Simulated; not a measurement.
# Atomic motion in the optical modes of LuPd₃

LuPd₃ (space group Pm3̄m, No. 221), a = 4.018 Å. The arrows show how the atoms move in three of the vibrations at the zone centre; half a period later all arrows turn round. Modes computed with PBEsol by linear response (a plane-wave cutoff of 420 eV and 12 × 12 × 12 k-points), at the computed lattice constants.

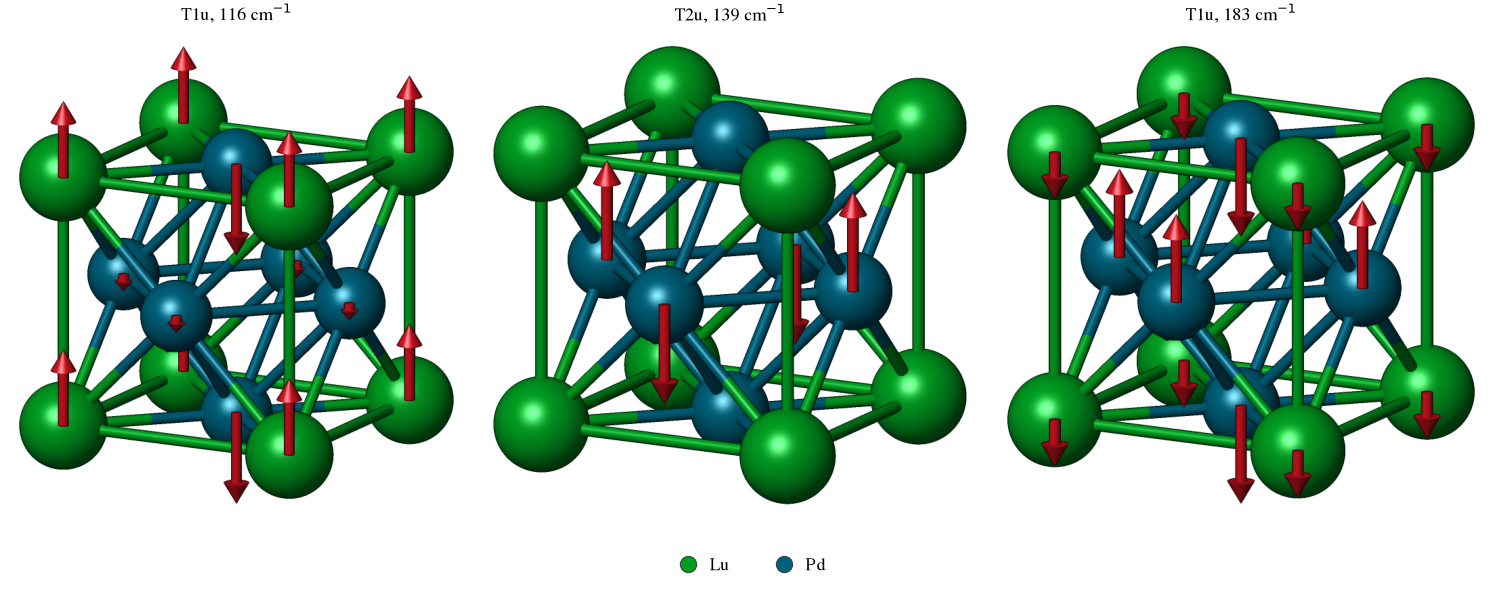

- The T1u mode at 116 cm⁻¹ is threefold, so the motion can also point elsewhere; in it Lu has 52 % of the kinetic energy.
- The T2u mode at 139 cm⁻¹ is threefold, so the motion can also point elsewhere; in it the Lu atom stays at rest and the Pd atoms move.
- The T1u mode at 183 cm⁻¹ is threefold, so the motion can also point elsewhere; in it Pd has 87 % of the kinetic energy.

Run time: 24 s on 8 threads of AMD EPYC 9R45 (Zen 5), shared host (DFPT phonons, PBEsol, LuPd3, 4 atoms, k-mesh 12×12×12, cutoff 420 eV).
